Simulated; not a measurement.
**C3H6S2: single-point calculation**

- system: C3H6S2, multiplicity 3
- method: UKS PBEsol/def2-mTZVP

The geometry comes from this level: PBE0-D4/def2-TZVP. Figures and captions count atoms from 1; the log counts them from 0 in places.

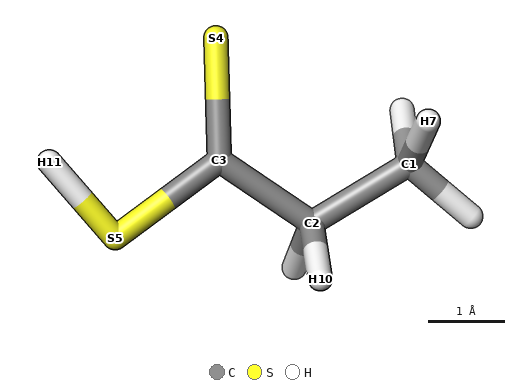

Fig. 1: The input geometry (stick view, seen at a tilt; atoms are numbered from 1 in the order of the input).

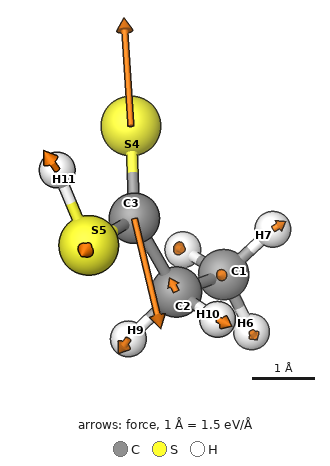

Fig. 2: Forces on the atoms as orange arrows (ball-and-stick view, seen at a tilt; atoms are numbered from 1 in the order of the input). The largest act on S4 (2.85 eV/Å); C3 (2.81 eV/Å). The geometry is not a stationary point of this energy.

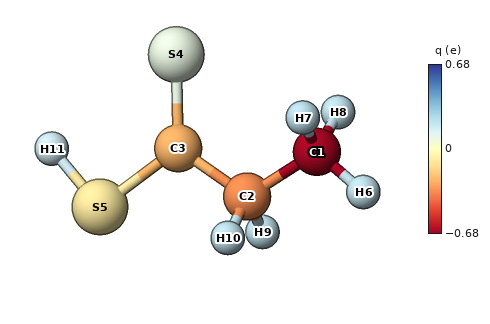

Fig. 3: Mulliken charges, as the colour of each atom (ball-and-stick view, seen at a tilt; atoms are numbered from 1 in the order of the input; Mulliken charges depend strongly on the basis). By element: C −0.65 to −0.25, S −0.08 to +0.09 and H +0.17 to +0.22 e.

These pictures come from the run below.

### Input
```yaml
crystal:
  periodic: [false, false, false]
  atoms:
    - {symbol: C, position_ang: [-1.084063, 0.682319, 0.878044]}
    - {symbol: C, position_ang: [-0.004750, 0.589891, -0.178239]}
    - {symbol: C, position_ang: [0.602546, -0.774984, -0.373250]}
    - {symbol: S, position_ang: [0.114957, -2.128103, 0.375644]}
    - {symbol: S, position_ang: [1.907896, -0.716337, -1.528139]}
    - {symbol: H, position_ang: [-1.455862, 1.707292, 0.937597]}
    - {symbol: H, position_ang: [-0.701617, 0.394074, 1.858118]}
    - {symbol: H, position_ang: [-1.919969, 0.021527, 0.646435]}
    - {symbol: H, position_ang: [-0.394957, 0.908642, -1.153200]}
    - {symbol: H, position_ang: [0.812207, 1.287499, 0.043579]}
    - {symbol: H, position_ang: [2.189014, -2.028922, -1.485888]}
basis:
  gaussian: {orbitals: def2-mTZVP, fitting: {mean_field: def2-universal-jkfit}}
magnetization: {spin_polarized: true, initial_magnetization: 2}
hamiltonian: {xc: {name: PBEsol}}
accuracy: high
output: {forces: true}
```

Launched with:
```bash
dft run in.yaml --threads 4 --pin off --events-out ev --progress --plain --max-ram 10444MiB
```

### Output
```
Functional definition: PBEsol
  name "PBEsol"
  cite "Perdew et al., Phys. Rev. Lett. 100, 136406 (2008) doi:10.1103/PhysRevLett.100.136406"
  cite "Perdew, Burke & Ernzerhof, Phys. Rev. Lett. 77, 3865 (1996) doi:10.1103/PhysRevLett.77.3865"
  parent pbesol
  exchange = pbesol_x
  correlation = pbesol_c
589 factors; integrals over basis functions are off by at most 5.3e-1 eV
mean field evaluation 1: about -24799.5651 eV, gradient 5.8e1 eV
mean field evaluation 2: about -24718.9459 eV, gradient 1.2e2 eV
mean field evaluation 4: about -24814.9543 eV, gradient 1.3e1 eV
mean field evaluation 8: about -24815.7828 eV, gradient 1.4e-1 eV
mean field evaluation 16: about -24815.7807 eV, gradient 3.5e-4 eV
mean field evaluation 32: about -24812.5186 eV, gradient 1.2e1 eV
mean field -24815.78069235 eV, -911.9631197036 hartree, gradient 2.5e-8 eV, S^2 2.003069; 6 other end points of the search recorded, 0 dependent functions left out
the calculation of the forces begins
reference -24815.78069608 eV, -911.9631198408 hartree; 29, 27 occupied and 90, 92 virtual orbitals, 589 factors
Total energy: -24815.78069608 eV, -911.9631198408 hartree
Atom 0 at    -1.084063     0.682319     0.878044 Å, force     0.256568    -0.029673    -0.180548 eV/Å
Atom 1 at    -0.004750     0.589891    -0.178239 Å, force    -0.011365    -0.407108     0.008270 eV/Å
Atom 2 at     0.602546    -0.774984    -0.373250 Å, force     0.237020     2.700648    -0.724408 eV/Å
Atom 3 at     0.114957    -2.128103     0.375644 Å, force    -0.779544    -2.436610     1.246248 eV/Å
Atom 4 at     1.907896    -0.716337    -1.528139 Å, force     0.430097     0.168516    -0.399563 eV/Å
Atom 5 at    -1.455862     1.707292     0.937597 Å, force    -0.168595     0.255395     0.076390 eV/Å
Atom 6 at    -0.701617     0.394074     1.858118 Å, force     0.130627    -0.026928     0.371863 eV/Å
Atom 7 at    -1.919969     0.021527     0.646435 Å, force    -0.366899    -0.178381    -0.103497 eV/Å
Atom 8 at    -0.394957     0.908642    -1.153200 Å, force    -0.294085     0.221960    -0.345614 eV/Å
Atom 9 at     0.812207     1.287499     0.043579 Å, force     0.269229     0.326995     0.195158 eV/Å
Atom 10 at     2.189014    -2.028922    -1.485888 Å, force     0.296947    -0.594816    -0.144299 eV/Å
Dipole moment:    -0.045936     0.069218     0.021390 e Å
```

### Key numbers

```tsv
quantity	value
outcome	converged
total energy	−24815.7807 eV
⟨S²⟩	2.003
SCF solution under orbital rotations	stable
largest force (length of the vector)	2.846 eV/Å
dipole moment	0.41 D
hardware	4 threads of Arm Neoverse V2, 23 GiB of memory available, shared host
wall time	5 s (CPU time 19 s)
peak memory	0.29 GiB
```
